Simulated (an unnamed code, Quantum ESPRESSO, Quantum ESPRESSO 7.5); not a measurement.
# Sc(0001), 4 layers against a metal electrode

How does the Fermi level of Sc(0001), 4 layers move as charge is added against a counter-electrode?

Calculated with Quantum ESPRESSO 7.5; plane-wave DFT, PBE, GBRV ultrasoft pseudopotentials (geometry by the unnamed code with PAW datasets; geometry under PBE).

The experiments to compare with:

For Sc (polycrystalline sample, no single face), “Anisotropic work function of elemental crystals” (2019, arxiv:1902.07811) quotes earlier work: work function, loosely compared (polycrystalline sample, no single face) 3.5 eV.

### Step 1. The starting structure

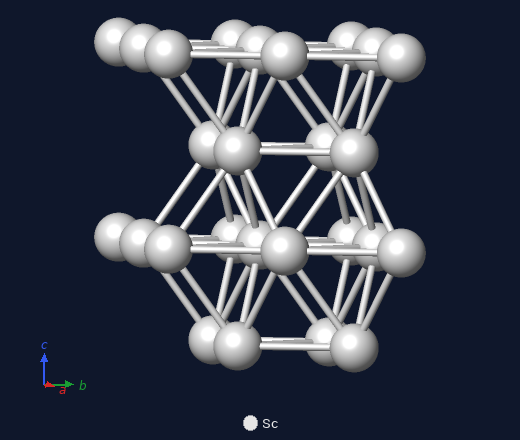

The starting structure, seen from the side, with the c axis up (scandium white). 2×2×1 cells are drawn. Some periodic images of atoms are drawn too.

The cell holds 4 atoms: 4 Sc. Its edges and angles: a = 3.310 Å, b = 3.310 Å, c = 22.914 Å, α = 90.0°, β = 90.0°, γ = 60.0°. It derives from Sc. Vacuum lies along c.

### Step 2. Relaxation with the unnamed code

A relaxation in the unnamed code fixes the structure of this slab for the runs on it.

Input file input.yaml:

```yaml
crystal:
  lattice:
    - [3.31, 0.0, 0.0]
    - [1.655, 2.8665440865, 0.0]
    - [0.0, 0.0, 22.91421]
  atoms:
    - { symbol: Sc, position: [0.6666666667, 0.6666666667, 0.3273078147] }
    - { symbol: Sc, position: [0.0, 0.0, 0.4424359382] }
    - { symbol: Sc, position: [0.6666666667, 0.6666666667, 0.5575640618] }
    - { symbol: Sc, position: [0.0, 0.0, 0.6726921853] }
kpoints:
  mp_grid: { grid: [12, 12, 1] }
hamiltonian:
  xc: pbe
scf:
  occupations: { method: fermi_dirac, width: 0.1 }
  convergence: { dr2_threshold: 1.0e-08 }
efield:
  axis: 3
  dipole_correction: true
  ramp_position: 0.97
  ramp_width: 0.04
relax:
  f_tol: 0.01
  constraints: [{ sites: [0, 1] }]
output:
  write_potential: true
  write_density: true
  volumetric_format: npy
```

Command:

```bash
> dft run input.yaml --threads 4 --pin off --max-ram 8192MiB --backend cpu --events-out ev --progress --plain --runs-dir out
```

Numbers of over 12 decimals in the logs are rounded to 6 here.

The log of the run:

```text
Engine: dft, aarch64-unknown-linux-gnu
Pseudopotentials: kind: paw
Pseudopotential: Sc, paw, valence charge 11, recommended cutoff 420 eV (normal), Sc.paw
Functional definition: PBE
  parameter kappa = 0.804
  parameter beta = 0.066725
  exchange = pbe_x(kappa = kappa, mu = beta*pi^2/3)
  correlation = pbe_c(beta = beta)
Crystal: 4 atoms, lattice volume = 217.416 Å³
Basis set: ecut = 420 eV, 4313 PW (Γ), exchange–correlation on 48×48×320 points (8 copies of the dense FFT grid, shifted against one another)
Bands: 27, of which v1, the nominal top of the filled ones, is band 22 counted from 1 (21 counted from 0)
Symmetry: 6 space group operations
k-points: 19 of 144 (time reversal used)
Non-local potential: Sc, projectors of the file, l = 0: 3, l = 1: 2, l = 2: 3, l = 3: 1
PAW form: soft (Blöchl's): semilocal exchange-correlation on the pseudo side does not see the compensation charge
PAW one-centre angular grid: Sc, 590 points (default); XC on 64 Gauss nodes
Initial density: superposition of atomic densities (neutral atoms: chi_scale 0, normalization atom), corrected by the library's trained network
Initial wavefunctions: pseudopotential atomic-orbital guess
Functional: x = pbe(κ = 0.804, μ = 0.219515), c = pbe(β = 0.066725)
SCF iter   1: F=—  HF=-8541.870427 eV  |F-HF|=—  |Δ(HF+E_count)|=         —  Δρ=2.74e-3  dr2=8.05e-2  ethr=1.77e-3  p=-0.002 e·Å  D=-1.42e-3 V/Å  ΔV_dip=0.03 eV  dr2_dipole=8.88e-3  V_vac-E_F(+/−)=3.54/3.50 eV  ⟨swp⟩=6.1  Hψ=5140  notcnv=0
efield: sawtooth ramp at fractional position 0.9700 (set: `efield.ramp_position`, or a place that a band, a saddle search or an elastic batch's reference lends), width 0.0400; the density the first Hamiltonian is built on has a dipole p = -0.002 e·Å; the dipole correction subtracts the counter field D = -1.42e-3 V/Å, which shifts the + side's vacuum level by +0.03 eV against the − side's; the planar-averaged density in the ramp window peaks in size at 8.7e-5 e/Å³
automatic band count: the SCF goes on with 32 bands, as 27 were too few: the levels above may hold too much charge
preconditioner: auto → LDOS  [metal: Δε(μ)=0.026 eV  Ē_g=2.448 eV  σ=0.100 eV  W_gap=0.06  n_scr=14 (ndim 8)  ℏωp=8.7 eV  f_vac=0.460  D(μ)=9.68/eV (n_scr^D=98)  β→1.0]
SCF iter   2: F=—  HF=-8541.867793 eV  |F-HF|=—  |Δ(HF+E_count)|=   2.63e-3  Δρ=1.17e-3  dr2=2.02e-3  ethr=1.83e-4  p=-0.000 e·Å  D=-1.95e-4 V/Å  ΔV_dip=0.00 eV  dr2_dipole=5.48e-6  V_vac-E_F(+/−)=3.60/3.59 eV  ⟨swp⟩=1.4  Hψ=771  notcnv=0
SCF iter   3: F=—  HF=-8541.868276 eV  |F-HF|=—  |Δ(HF+E_count)|=   4.83e-4  Δρ=4.21e-4  dr2=4.31e-4  ethr=4.60e-6  p=-0.000 e·Å  D=-1.23e-4 V/Å  ΔV_dip=0.00 eV  dr2_dipole=3.76e-6  V_vac-E_F(+/−)=3.62/3.62 eV  ⟨swp⟩=2.0  Hψ=970  notcnv=0
SCF iter   4: F=—  HF=-8541.868195 eV  |F-HF|=—  |Δ(HF+E_count)|=   8.03e-5  Δρ=1.21e-4  dr2=1.69e-4  ethr=9.79e-7  p=-0.000 e·Å  D=-6.30e-5 V/Å  ΔV_dip=0.00 eV  dr2_dipole=2.03e-7  V_vac-E_F(+/−)=3.63/3.63 eV  ⟨swp⟩=2.0  Hψ=970  notcnv=0
SCF iter   5: F=—  HF=-8541.868198 eV  |F-HF|=—  |Δ(HF+E_count)|=   2.61e-6  Δρ=3.94e-5  dr2=1.00e-5  ethr=3.84e-7  p=-0.000 e·Å  D=-2.65e-5 V/Å  ΔV_dip=0.00 eV  dr2_dipole=1.55e-7  V_vac-E_F(+/−)=3.63/3.63 eV  ⟨swp⟩=1.0  Hψ=608  notcnv=0
SCF iter   6: F=—  HF=-8541.868222 eV  |F-HF|=—  |Δ(HF+E_count)|=   2.44e-5  Δρ=1.32e-5  dr2=8.97e-7  ethr=2.28e-8  p=-0.000 e·Å  D=-5.34e-6 V/Å  ΔV_dip=0.00 eV  dr2_dipole=6.21e-9  V_vac-E_F(+/−)=3.64/3.64 eV  ⟨swp⟩=2.0  Hψ=712  notcnv=0
SCF iter   7: F=—  HF=-8541.868141 eV  |F-HF|=—  |Δ(HF+E_count)|=   8.10e-5  Δρ=9.62e-6  dr2=7.04e-7  ethr=2.04e-9  p=0.000 e·Å  D=3.32e-6 V/Å  ΔV_dip=-0.00 eV  dr2_dipole=4.97e-10  V_vac-E_F(+/−)=3.64/3.64 eV  ⟨swp⟩=2.1  Hψ=883  notcnv=0
SCF iter   8: F=—  HF=-8541.868141 eV  |F-HF|=—  |Δ(HF+E_count)|=   4.07e-8  Δρ=2.50e-6  dr2=2.45e-8  ethr=1.60e-9  p=0.000 e·Å  D=7.01e-6 V/Å  ΔV_dip=-0.00 eV  dr2_dipole=2.73e-10  V_vac-E_F(+/−)=3.64/3.64 eV  ⟨swp⟩=2.5  Hψ=840  notcnv=0
SCF iter   9: F=-8541.868141 eV  HF=-8541.868141 eV  |F-HF|=9.28e-11  |Δ(HF+E_count)|=   1.02e-8  Δρ=1.12e-6  dr2=2.68e-9  ethr=2.27e-11  p=0.000 e·Å  D=8.07e-6 V/Å  ΔV_dip=-0.00 eV  dr2_dipole=1.01e-11  V_vac-E_F(+/−)=3.64/3.64 eV  ⟨swp⟩=8.5  Hψ=3368  notcnv=0
SCF 1 converged in 9 iterations: F = -8541.868141 eV  dr2 = 2.68e-9
  greatest PAW one-centre occupation: 0.998 electrons in one spin orbital (limit 2), on the Sc atom at site 1 (counted from 0), in its partial waves of l = 0
relax step   1: F+E_penalty+E_count = -8541.86814117 eV  Δ(F+E_penalty+E_count) = +0.000e0 eV  max|allowed force component| = 2.486e-1 eV/Å  Δτ_max = 0.0000 Å  (9 SCF iters, accepted)
Bands: 32, of which v1, the nominal top of the filled ones, is band 22 counted from 1 (21 counted from 0)
Initial density: handed on by an earlier stage of this run
Initial wavefunctions: those handed on with the density
iter 1 solved again at ethr=2.54e-3 eV; its pass at ethr=3.10e-3 eV (dr2=1.12e0 eV) is discarded
[...]
efield: sawtooth ramp at fractional position 0.9700 (set: `efield.ramp_position`, or a place that a band, a saddle search or an elastic batch's reference lends), width 0.0400; the density the first Hamiltonian is built on has a dipole p = 0.000 e·Å; the dipole correction subtracts the counter field D = 8.19e-6 V/Å, which shifts the + side's vacuum level by -0.00 eV against the − side's; the planar-averaged density in the ramp window peaks in size at 5.0e-6 e/Å³
preconditioner: auto → LDOS  [metal: Δε(μ)=0.018 eV  Ē_g=2.498 eV  σ=0.100 eV  W_gap=0.04  n_scr=14 (ndim 8)  ℏωp=8.7 eV  f_vac=0.468  D(μ)=8.76/eV (n_scr^D=84)  β→1.0]
SCF iter   2: F=—  HF=-8541.890102 eV  |F-HF|=—  |Δ(HF+E_count)|=   4.67e-2  Δρ=3.02e-3  dr2=7.19e-2  ethr=2.54e-3  p=0.010 e·Å  D=8.01e-3 V/Å  ΔV_dip=-0.18 eV  dr2_dipole=4.99e-3  V_vac-E_F(+/−)=3.46/3.65 eV  ⟨swp⟩=2.2  Hψ=723  notcnv=0
SCF iter   3: F=—  HF=-8541.886386 eV  |F-HF|=—  |Δ(HF+E_count)|=   3.72e-3  Δρ=1.12e-3  dr2=1.95e-2  ethr=1.63e-4  p=0.005 e·Å  D=4.15e-3 V/Å  ΔV_dip=-0.10 eV  dr2_dipole=5.23e-4  V_vac-E_F(+/−)=3.56/3.65 eV  ⟨swp⟩=2.1  Hψ=1093  notcnv=0
SCF iter   4: F=—  HF=-8541.885659 eV  |F-HF|=—  |Δ(HF+E_count)|=   7.27e-4  Δρ=4.06e-4  dr2=2.30e-3  ethr=4.44e-5  p=0.005 e·Å  D=4.01e-3 V/Å  ΔV_dip=-0.09 eV  dr2_dipole=3.82e-4  V_vac-E_F(+/−)=3.55/3.65 eV  ⟨swp⟩=1.2  Hψ=611  notcnv=0
SCF iter   5: F=—  HF=-8541.885652 eV  |F-HF|=—  |Δ(HF+E_count)|=   6.79e-6  Δρ=1.01e-4  dr2=6.81e-5  ethr=5.23e-6  p=0.004 e·Å  D=3.56e-3 V/Å  ΔV_dip=-0.08 eV  dr2_dipole=2.34e-5  V_vac-E_F(+/−)=3.56/3.64 eV  ⟨swp⟩=1.3  Hψ=623  notcnv=0
SCF iter   6: F=—  HF=-8541.885653 eV  |F-HF|=—  |Δ(HF+E_count)|=   1.09e-6  Δρ=3.42e-5  dr2=7.08e-6  ethr=1.55e-7  p=0.004 e·Å  D=3.03e-3 V/Å  ΔV_dip=-0.07 eV  dr2_dipole=3.97e-7  V_vac-E_F(+/−)=3.58/3.65 eV  ⟨swp⟩=2.0  Hψ=716  notcnv=0
SCF iter   7: F=—  HF=-8541.885582 eV  |F-HF|=—  |Δ(HF+E_count)|=   7.15e-5  Δρ=1.90e-5  dr2=3.38e-6  ethr=1.61e-8  p=0.003 e·Å  D=2.76e-3 V/Å  ΔV_dip=-0.06 eV  dr2_dipole=2.38e-7  V_vac-E_F(+/−)=3.58/3.65 eV  ⟨swp⟩=2.6  Hψ=983  notcnv=0
SCF iter   8: F=—  HF=-8541.885582 eV  |F-HF|=—  |Δ(HF+E_count)|=   8.80e-8  Δρ=8.40e-6  dr2=6.14e-7  ethr=7.69e-9  p=0.003 e·Å  D=2.63e-3 V/Å  ΔV_dip=-0.06 eV  dr2_dipole=1.05e-7  V_vac-E_F(+/−)=3.59/3.65 eV  ⟨swp⟩=1.9  Hψ=710  notcnv=0
SCF iter   9: F=—  HF=-8541.885582 eV  |F-HF|=—  |Δ(HF+E_count)|=   9.16e-9  Δρ=2.87e-6  dr2=1.24e-7  ethr=1.40e-9  p=0.003 e·Å  D=2.56e-3 V/Å  ΔV_dip=-0.06 eV  dr2_dipole=2.92e-9  V_vac-E_F(+/−)=3.59/3.65 eV  ⟨swp⟩=2.7  Hψ=936  notcnv=0
SCF iter  10: F=—  HF=-8541.885582 eV  |F-HF|=—  |Δ(HF+E_count)|=  5.49e-10  Δρ=9.25e-7  dr2=1.08e-8  ethr=2.82e-10  p=0.003 e·Å  D=2.55e-3 V/Å  ΔV_dip=-0.06 eV  dr2_dipole=2.96e-9  V_vac-E_F(+/−)=3.59/3.65 eV  ⟨swp⟩=1.2  Hψ=612  notcnv=0
SCF iter  11: F=-8541.885582 eV  HF=-8541.885582 eV  |F-HF|=1.40e-10  |Δ(HF+E_count)|=  9.08e-10  Δρ=3.33e-7  dr2=4.84e-10  ethr=2.27e-11  p=0.003 e·Å  D=2.54e-3 V/Å  ΔV_dip=-0.06 eV  dr2_dipole=2.19e-10  V_vac-E_F(+/−)=3.59/3.65 eV  ⟨swp⟩=7.6  Hψ=3091  notcnv=0
SCF 2 converged in 11 iterations: F = -8541.885582 eV  dr2 = 4.84e-10
  greatest PAW one-centre occupation: 0.998 electrons in one spin orbital (limit 2), on the Sc atom at site 2 (counted from 0), in its partial waves of l = 0
relax step   2: F+E_penalty+E_count = -8541.88558187 eV  Δ(F+E_penalty+E_count) = -1.744e-2 eV  max|allowed force component| = 1.634e-3 eV/Å  Δτ_max = 0.1495 Å  (11 SCF iters, accepted)
NSCF: frozen V_eff on 19 k-points
the band table was solved once a step of the walk had ended and its energy, with any forces and stress, was formed, with the checks that follow a solve (2765 applications of the Hamiltonian). They found nothing against the state; the energy, forces and stress were not computed again (output.eigenvalues in the input reference)
WARN: The output density's exchange-correlation potential varies sharply where the density is thin. Do not read a vacuum level from v_tot or v_xc, or from such a field of the output density. On a cell that repeats whose density bears no net charge and no dipole along the vacuum's axis use v_es (v_loc + v_h of the components); under efield.dipole_correction with no amplitude use v_es + v_field, which holds any externa [...]
SCF converged after 11 iterations
Free energy (F): -8541.885582 eV
Harris-Foulkes:  -8541.885582 eV  (|F-HF|=1.40e-10)
Internal energy: -8541.565538 eV  (E = F + TS)
E sigma→0 (E₀):  -8541.725560 eV
Entropy (-TS):   -0.320044 eV (-80.011 meV/atom)
Fermi energy:    2.402552 eV
Dipole field:    D = 0.002523 V/Å  (p = 0.003032 e·Å, saw-weighted, corrected)
Work function:   Φ+ = 3.5878 eV   Φ− = 3.6457 eV
Levels:          The Fermi level and band energies are counted from a zero that moves with the ramp; work functions are not
--- Per-component energies (eV) ---
  E_band       = -981.685069
  E_kinetic    = 1038.804873
  E_local      = -25307.716521  (includes V_loc(G=0)·N_el)
  E_nonlocal   = 334.305881
  E_hartree    = 11964.930152
  E_xc         = -414.153761
  E_vxc        = -512.324372  (∫ρ·V_xc dr)
  E_paw        = -3822.188851  (= ΣΔE_a)
  E_vpaw       = -464.594277  (= ΣTr[D̂ρ^β])
  E_aug_tail   = 0.000042  (compensation charges beyond the density's cutoff)
  E_efield     = 0.000004  (sawtooth field / dipole correction)
  E_vefield    = -0.020735  (∫n·V_field dr)
  E_ewald      = 7664.452643
  E_smearing   = -0.320044  (= −TS)
  E_closure    = 0.000000  (closes the sum)
  Σ components = -8541.885582   (vs F -8541.885582, Δ=0.00e0)
--- Forces (eV/Å), atoms counted from 1 ---
  atom   1  Sc     0.00000000     0.00000000     0.24568485
  atom   2  Sc     0.00000000     0.00000000    -0.24795961
  atom   3  Sc    -0.00000000     0.00000000     0.00065218
  atom   4  Sc    -0.00000000     0.00000000     0.00163408
  max |Σ_I F_I| component: 1.15e-5 eV/Å
--- Band table (eV; the first three rows and the last of 19) ---
  k-point 0: bands = [... 18 lower, -0.7011, 0.3526, 2.4748, 2.5146, 2.9610, 3.4566, 3.7538, 3.7538, ... 6 higher]
  k-point 1: bands = [... 18 lower, -0.5626, 0.4841, 2.4881, 2.5366, 2.8769, 3.4167, 3.6303, 3.6564, ... 6 higher]
  k-point 2: bands = [... 18 lower, -0.1710, 0.8459, 2.4533, 2.5144, 2.7440, 3.2709, 3.3203, 3.4242, ... 6 higher]
  k-point 18: bands = [... 18 lower, 1.8544, 1.8760, 1.9835, 2.3113, 2.3217, 2.8489, 2.8537, 2.8949, ... 6 higher]
--- Relaxed structure (2 steps of the walk, 2 accepted, 0 SCFs on fresh bases) ---
  F+E_penalty+E_count = -8541.88558187 eV   max|allowed force component| = 1.634e-3 eV/Å
  atoms:
    - { symbol: Sc, position: [0.666667, 0.666667, 0.327308] }
    - { symbol: Sc, position: [0.0, 0.0, 0.442436] }
    - { symbol: Sc, position: [0.666667, 0.666667, 0.556706] }
    - { symbol: Sc, position: [0, 0, 0.666166] }
```

The job ended after 6.5 s (4 threads of Arm Neoverse V2, shared host; peak memory 0.54 GiB; 25 s of CPU time).

The steps of the relaxation:

| step | energy less that of the first step (eV) | largest force component (eV/Å) |
| --- | --- | --- |
| 1 | 0.0000 | 0.2486 |
| 2 | -0.0174 | 0.0016 |

Forces are held to the 6 operations that the run works with; a distortion that breaks them can't arise in this run.

The atoms that moved most (Å):

| atom | dx | dy | dz | length |
| --- | --- | --- | --- | --- |
| Sc4 | 0.000 | 0.000 | -0.150 | 0.150 |
| Sc3 | 0.000 | 0.000 | -0.020 | 0.020 |

Final coordinates:

```xyz
4
Lattice="3.3100 0.0000 0.0000 1.6550 2.8665 0.0000 0.0000 0.0000 22.9142" Properties=species:S:1:pos:R:3
Sc    3.3100    1.9110    7.5000
Sc    0.0000    0.0000   10.1381
Sc    3.3100    1.9110   12.7565
Sc    0.0000    0.0000   15.2647
```

The relaxation lowers the energy by 4 meV an atom. Held were the atoms numbered 1 and 2; the forces quoted are those on the free ones.

Read from the output:

| Quantity | Value |
| --- | --- |
| free energy | -8541.8856 eV |
| energy at zero smearing | -8541.7256 eV |
| smearing term TS | 0.3200 eV |
| Fermi energy | 2.403 eV |
| symmetry operations | 6 |
| work function of the upper face | 3.588 eV |
| work function of the lower face | 3.646 eV |
| dipole along the normal | 0.003032 e·Å |

[end of part 1 of 6]

[Logs are printed without paths, hosts, clocks, repeated set-up lines and the standing remarks that a program may print on its own settings, such as how far it seeks lower states.]

[Hosts, paths, dates, database ids (printed as entryN), source tags and the programs' standing remarks are cut or masked in the printed files.]

[Maps of the electrostatic potential energy from the unnamed code leave out the sawtooth potential of an applied field or a dipole correction, so their vacuum need not be flat; planar profiles and work functions include it.]
